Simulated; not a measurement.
**Cost against accuracy in the optics of Sn2SO (model structure)**

How far do the settings move the optical read-outs of Sn2SO (model structure)? The cell was made here by substitution or stacking, whether or not such a phase is known.

Main program and level: unnamed code; DFT, PBE, plane-wave PAW, default files, scalar-relativistic, independent-particle optical response without local fields.

### Step 1. Starting point

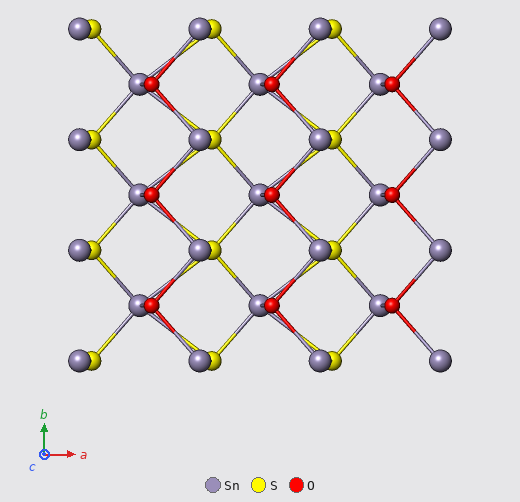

The cell as given, from above (tin purple, sulfur yellow, oxygen red). 3×3×1 cells are drawn. Some periodic images of atoms are drawn too.

The cell holds 4 atoms: 2 Sn, 1 S and 1 O. Its edges and angles: a = 4.022 Å, b = 3.700 Å, c = 29.230 Å, α = 90.0°, β = 90.0°, γ = 90.0°. The S of the upper face replaced by O in a single layer of SnS. Vacuum lies along c. The height across the vacuum is the one that the program set for its solve, not the one typed.

### Step 2. Relaxation

The structure was built or cut out here, so it is relaxed before any spectrum is computed.

This step: DFT, PBE, plane-wave PAW, default files, scalar-relativistic, relaxation.

File input.yaml:

```yaml
crystal:
  lattice:
    - [4.02227172, 0.0, 0.0]
    - [0.0, 3.70023012, 0.0]
    - [0.0, 0.0, 18.92544]
  atoms:
    - { symbol: Sn, position: [0.0, 0.0, 0.57172949] }
    - { symbol: Sn, position: [0.5, 0.5, 0.42827051] }
    - { symbol: S, position: [0.0991, 0.0, 0.44463758] }
    - { symbol: O, position: [0.5991, 0.5, 0.55536242] }
  periodic: [true, true, false]
kpoints:
  mp_grid: { grid: [7, 7, 1] }
scf:
  occupations: { method: fermi_dirac, width: 0.05 }
hamiltonian:
  xc: pbe
  pseudopotentials: { kind: paw }
output:
  forces: true
  stress: true
relax:
  f_tol: 0.02
  max_steps: 50
  cell: {}
```

Command:

```bash
$ dft run input.yaml --threads 4 --pin off --max-ram 8192MiB --backend cpu --events-out ev --progress --plain --runs-dir out
```

Numbers of over 12 decimals in the logs are rounded to 6 here.

What it wrote:

```text
[...]
F+E_penalty+E_count = -13518.36078199 eV   max|allowed force component| = 3.087e-3 eV/Å   (the final SCF, on the basis selected at the relaxed cell)
  cell:  # Å, volume = 506.5908 Å³
    - [4.765834, 0.0, 0]
    - [0.0, 3.636544, 0.0]
    - [0, 0.0, 29.230049]
  atoms:
    - { symbol: Sn, position: [-0.118891, 0.0, 0.372816] }
    - { symbol: Sn, position: [0.516183, 0.500000, 0.279115] }
    - { symbol: S, position: [0.136296, 0.0, 0.294080] }
    - { symbol: O, position: [0.664612, 0.500000, 0.348920] }
[key lines of the parts left out:]
SCF converged after 7 iterations
Free energy (F): -13518.360782 eV
Fermi energy:    -4.204298 eV
P = ½ c Tr σ = 0.0226 N/m
```

The job ended after 2 min (4 threads of Intel Xeon Platinum 8488C (Sapphire Rapids), shared host; peak memory 0.83 GiB; 7.1 min of CPU time).

With the open boundary the program solves in a cell lengthened to 29.2 Å along the normal; volumes below are of that cell.

Relaxation path:

```tsv
step	energy less that of the first step (eV)	largest force component (eV/Å)	volume (Å³)
1	0.0000	1.6999	435.04
2	-0.6029	1.0292	437.80
3	-0.8337	0.3352	442.14
4	-0.9274	0.2781	458.99
5	-0.9363	0.1990	464.16
6	-0.9483	0.0719	470.63
7	-0.9519	0.0795	475.38
8	-0.9569	0.0349	481.80
9	-0.9588	0.0264	482.79
10	-0.9595	0.0167	481.45
11	-0.9598	0.0069	480.31
12*	-0.9869	0.0072	480.31
13	-0.9918	0.0112	487.93
14	-0.9929	0.0554	499.42
15	-0.9815	0.2453	504.44
16	-0.9930	0.0289	500.32
17	-0.9930	0.0089	500.68
18*	-1.0007	0.0089	500.68
19	-1.0008	0.0025	502.74
20	-1.0003	0.0032	506.59
21*	-1.0018	0.0031	506.59
```

Relaxation steps marked * repeat the geometry before them on a plane-wave basis chosen anew for their cell, so energy and pressure can jump there. Relaxation step 15 was tried and not accepted.

The run keeps the 2 symmetry operations that it works with, so distortions that break them were not tested.

```tsv
cell as run	before	after	change
a (Å)	4.022	4.766	+18.5 %
b (Å)	3.700	3.637	-1.7 %
```

The atoms that moved most (Å, along periodic axes as changes of fractional coordinates times the final cell, across vacuum about the mean position):

```tsv
atom	dx	dy	dz	length
Sn1	-0.567	0.000	0.077	0.572
O4	0.312	0.000	-0.312	0.441
S3	0.177	0.000	0.181	0.253
Sn2	0.077	0.000	0.053	0.094
```

The relaxed structure:

```cif
data_structure
_symmetry_space_group_name_H-M 'P 1'
_symmetry_Int_Tables_number 1
_cell_length_a 4.7658
_cell_length_b 3.6365
_cell_length_c 29.2300
_cell_angle_alpha 90.000
_cell_angle_beta 90.000
_cell_angle_gamma 90.000
_cell_volume 506.59
loop_
_atom_site_label
_atom_site_type_symbol
_atom_site_fract_x
_atom_site_fract_y
_atom_site_fract_z
_atom_site_occupancy
Sn1 Sn 0.88111 0.00000 0.37282 1
Sn2 Sn 0.51618 0.50000 0.27911 1
S3 S 0.13630 0.00000 0.29408 1
O4 O 0.66461 0.50000 0.34892 1
```

The relaxation ends with a largest force component of 0.0031 eV/Å.

### Step 3. Spectrum

With the density converged, the vertical transitions are summed over the zone.

This step: DFT, PBE, plane-wave PAW, default files, scalar-relativistic, independent-particle optical response without local fields.

File input.yaml:

```yaml
crystal:
  lattice:
    - [4.7658338986, 0.0, 0.0]
    - [0.0, 3.6365441154, 0.0]
    - [0.0, 0.0, 17.74]
  atoms:
    - { symbol: Sn, position: [-0.1188911613, 0.0, 0.577194914] }
    - { symbol: Sn, position: [0.5161833152, 0.5, 0.422805086] }
    - { symbol: S, position: [0.1362956715, 0.0, 0.4474621789] }
    - { symbol: O, position: [0.6646121746, 0.5, 0.5378231561] }
kpoints:
  mp_grid: { grid: [6, 7, 1] }
scf:
  occupations: { method: fixed }
hamiltonian:
  xc: pbe
  pseudopotentials: { kind: paw }
output:
  optics:
    e_range: [0, 12]
    de: 0.05
    sigma: 0.15
    nscf_kmesh: { grid: [10, 14, 1] }
    bands: { spectra_wanted_up_to: 12 }
```

What it wrote:

```text
[...]
Crystal: 4 atoms, lattice volume = 307.455 Å³
Basis set: ecut = 420 eV, 5941 PW (Γ)
Bands: 24, of which v1, the nominal top of the filled ones, is band 20 counted from 1 (19 counted from 0)
[...]
k-points: 16 of 42 (time reversal used)
[...]
SCF 1 converged in 11 iterations: F = -13518.361359 eV  dr2 = 4.09e-12
[...]
SCF converged after 11 iterations
Free energy (F): -13518.361359 eV
[...]
Fermi energy:    -1.620913 eV
[...]
(head of the table of spectra)
# eps_inf(xx yy zz) = 3.352138 3.419731 2.536225
# eps_inf_bands = all
# eps_inf_summed_bands(xx yy zz) = 3.303012 3.372411 2.487271
# eps_inf_completed(xx yy zz) = 3.352138 3.419731 2.536225
# k_sum = mesh_cells
# eps2_relative_error = 0.0006
# eps_inf_relative_error = 0.0039
# f_sum_n_eff(xx yy zz) = 17.921823 18.281737 18.015253 of n_electrons = 40.000000
# f_sum_n_eff_momentum_only(xx yy zz) = 16.989911 17.350909 17.100437
# n_bands = 65
# n_bands_set_by = photon_energy
# valid_up_to_ev = 16.674574
# evaluated_top_ev = 40.000000
# all_electron_strengths = true
# band_completion = completed
# lanczos_steps = 9
# wanted_up_to_ev = 12.000000
# change_inside_cells = 0.0005 (estimated)
```

The job ended after 2 min (4 threads; peak memory 1.5 GiB).

Numbers from this step:

| Quantity | Value |
| --- | --- |
| static polarisability along x | 3.321 Å |
| onset (0.5 % absorbance, or the direct gap if higher) | 2.019 eV |
| strongest absorbance peak | 4.267 eV |
| peak absorbance | 15.22 % |
| least direct gap on the mesh | 1.941 eV |
| bands summed | 65 |
| spectra valid up to | 16.67 eV |
| program's estimate of the k-sum error in Im epsilon | 0.06 % |
| electrons in the f-sum | 17.92 |

The absorbance of the free sheet has structure finer than the step of the table below, so its rows give means over 0.5 eV, whole bins alone (the curve runs from 0 to 12 eV). Peaks (eV: height): E ∥ x 3.60: 15.0, 4.25: 15.2, 5.15: 13.3, 6.20: 9.75, 7.60: 7.29, 10.80: 6.55; E ∥ y 3.20: 9.59, 4.20: 11.8, 5.45: 19.3, 6.65: 10.3, 7.90: 8.35.

Table of absorbance of the free sheet by photon energy; means over each step:

```tsv
photon energy (eV)	E ∥ x (%)	E ∥ y (%)
1.0	0	0
1.5	9.4e-5	0.0126
2.0	0.799	2.05
2.5	3.74	2.96
3.0	6.14	7.25
3.5	12.5	8.26
4.0	11.8	9.09
4.5	12.5	9.34
5.0	11.3	13.6
5.5	9.22	17.4
6.0	7.57	11.6
6.5	7.34	8.98
7.0	5.78	7.14
7.5	6.76	7.10
8.0	5.09	7.57
8.5	4.13	5.73
9.0	5.82	6.09
9.5	6.13	6.47
10.0	5.80	5.36
10.5	6.01	4.10
11.0	5.85	3.65
11.5	4.48	3.65
```

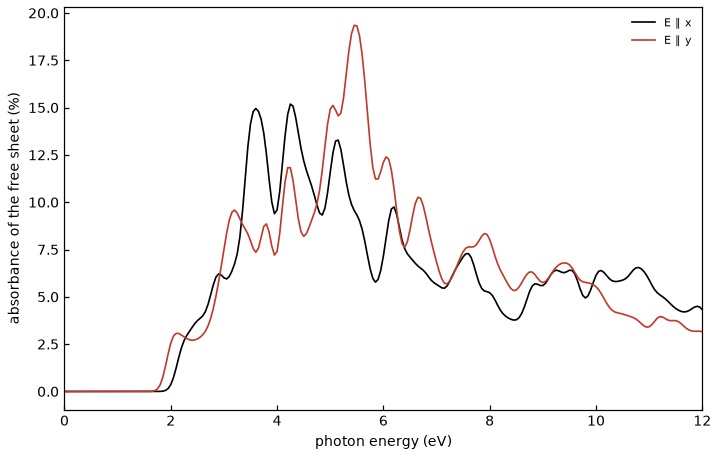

Absorbance of the free sheet, plotted against photon energy.

### Step 4. Biaxial strain, x +4.0 %, y +4.0 %

Deforming the cell changes overlaps and with them gaps and oscillator strengths.

input.yaml, the sections that differ from step 3:

```yaml
crystal:
  lattice:
    - [4.9564672546, 0.0, 0.0]
    - [0.0, 3.78200588, 0.0]
    - [0.0, 0.0, 17.74]
  atoms:
    - { symbol: Sn, position: [-0.1188911613, 0.0, 0.577194914] }
    - { symbol: Sn, position: [0.5161833152, 0.5, 0.422805086] }
    - { symbol: S, position: [0.1362956715, 0.0, 0.4474621789] }
    - { symbol: O, position: [0.6646121746, 0.5, 0.5378231561] }
output:
  optics:
    e_range: [0, 12]
    de: 0.05
    sigma: 0.15
    nscf_kmesh: { grid: [10, 12, 1] }
    bands: { spectra_wanted_up_to: 12 }
# kpoints, scf, hamiltonian: as in step 3
```

What it wrote:

```text
[...]
Crystal: 4 atoms, lattice volume = 332.543 Å³
Basis set: ecut = 420 eV, 6523 PW (Γ)
Bands: 24, of which v1, the nominal top of the filled ones, is band 20 counted from 1 (19 counted from 0)
[...]
k-points: 16 of 42 (time reversal used)
[...]
SCF 1 converged in 12 iterations: F = -13518.249741 eV  dr2 = 1.80e-12
[...]
SCF converged after 12 iterations
Free energy (F): -13518.249741 eV
[...]
Fermi energy:    -1.889784 eV
[...]
(head of the table of spectra)
# eps_inf(xx yy zz) = 3.251137 3.303503 2.513315
# eps_inf_bands = all
# eps_inf_summed_bands(xx yy zz) = 3.204603 3.258804 2.467215
# eps_inf_completed(xx yy zz) = 3.251137 3.303503 2.513315
# k_sum = mesh_cells
# eps2_relative_error = 0.0006
# eps_inf_relative_error = 0.0039
# f_sum_n_eff(xx yy zz) = 17.748140 18.086764 17.878399 of n_electrons = 40.000000
# f_sum_n_eff_momentum_only(xx yy zz) = 16.902214 17.278571 17.051656
# n_bands = 67
# n_bands_set_by = photon_energy
# valid_up_to_ev = 16.594857
# evaluated_top_ev = 39.850000
# all_electron_strengths = true
# band_completion = completed
# lanczos_steps = 9
# wanted_up_to_ev = 12.000000
# change_inside_cells = 0.0006 (estimated)
```

It took 68 s on 4 threads; peak memory 1.6 GiB.

This step gave:

| Property | Result |
| --- | --- |
| static polarisability along x | 3.178 Å |
| strongest absorbance peak | 3.507 eV |
| peak absorbance | 15.61 % |
| least direct gap on the mesh | 2.003 eV |
| bands summed | 67 |
| spectra valid up to | 16.59 eV |
| electrons in the f-sum | 17.75 |

The atoms keep their fractional positions in the strained cell; they aren't relaxed.

The absorbance of the free sheet, E ∥ x has structure finer than the step of the table below, so its rows give means over 0.5 eV, whole bins alone (the curve runs from 0 to 12 eV). Peaks (eV: height): base run 3.60: 15.0, 4.25: 15.2, 5.15: 13.3, 6.20: 9.75, 7.60: 7.29, 10.80: 6.55; biaxial strain, x +4.0 %, y +4.0 % 3.50: 15.6, 4.15: 14.9, 4.75: 12.2, 5.75: 10.0, 7.10: 6.20, 9.20: 7.10.

The runs together, line E ∥ x. Table of absorbance of the free sheet, E ∥ x by photon energy; means over each step:

```tsv
photon energy (eV)	base run (%)	biaxial strain, x +4.0 %, y +4.0 % (%)
1.5	9.4e-5	3.9e-5
2.0	0.799	0.817
2.5	3.74	3.13
3.0	6.14	6.46
3.5	12.5	13.4
4.0	11.8	12.3
4.5	12.5	11.4
5.0	11.3	10.4
5.5	9.22	7.57
6.0	7.57	7.53
6.5	7.34	4.50
7.0	5.78	5.41
7.5	6.76	4.77
8.0	5.09	4.01
8.5	4.13	4.15
9.0	5.82	6.78
9.5	6.13	5.85
10.0	5.80	6.01
10.5	6.01	6.37
11.0	5.85	4.58
11.5	4.48	4.49
```

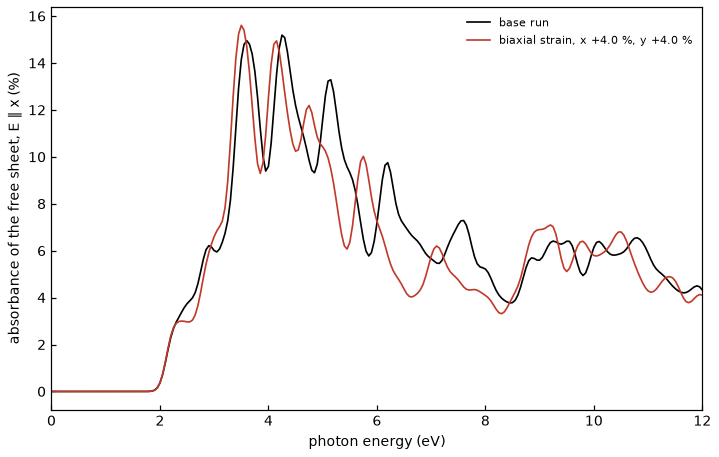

Absorbance of the free sheet, E ∥ x, plotted against photon energy.

The static polarisability goes from 3.32 to 3.18 Å, the least direct gap goes from 1.94 to 2.00 eV, the onset stays at 2.02 eV and the strongest peak, at 4.27 eV before, now lies at 3.51 eV (another peak of like height takes the lead), in 56 % of the base run's time.

### Step 5. Results

| Property | Result |
| --- | --- |
| static polarisability along x | 3.32 Å |
| onset (0.5 % absorbance, or the direct gap if higher) | 2.02 eV |
| strongest absorbance peak | 4.27 eV |
| peak absorbance | 15.2 % |

In words: The static polarisability moves in “biaxial strain, x +4.0 %, y +4.0 %” (-4 %). In the base run the highest peak of the absorbance is 15.2 % of normally incident light, at 4.27 eV (E ∥ x, up to 12 eV). Excitons and phonon-assisted transitions are missing, and so are local fields; PBE gaps are as a rule too small, which pulls the onset down and the polarisability up. In the base run ε includes the program's bounded estimate of what the bands above those summed add. Spin-orbit coupling is left out although heavy atoms are present. In the base run the cell is 17.7 Å high, and the in-plane polarisability is (ε − 1) times that height over 4π; a run in another cell uses its own height.

[Logs are printed without paths, hosts, clocks, repeated set-up lines and the standing remarks that a program may print on its own settings, such as how far it seeks lower states.]

[Hosts, paths, dates, database ids (printed as entryN), source tags and the programs' standing remarks are cut or masked in the printed files.]
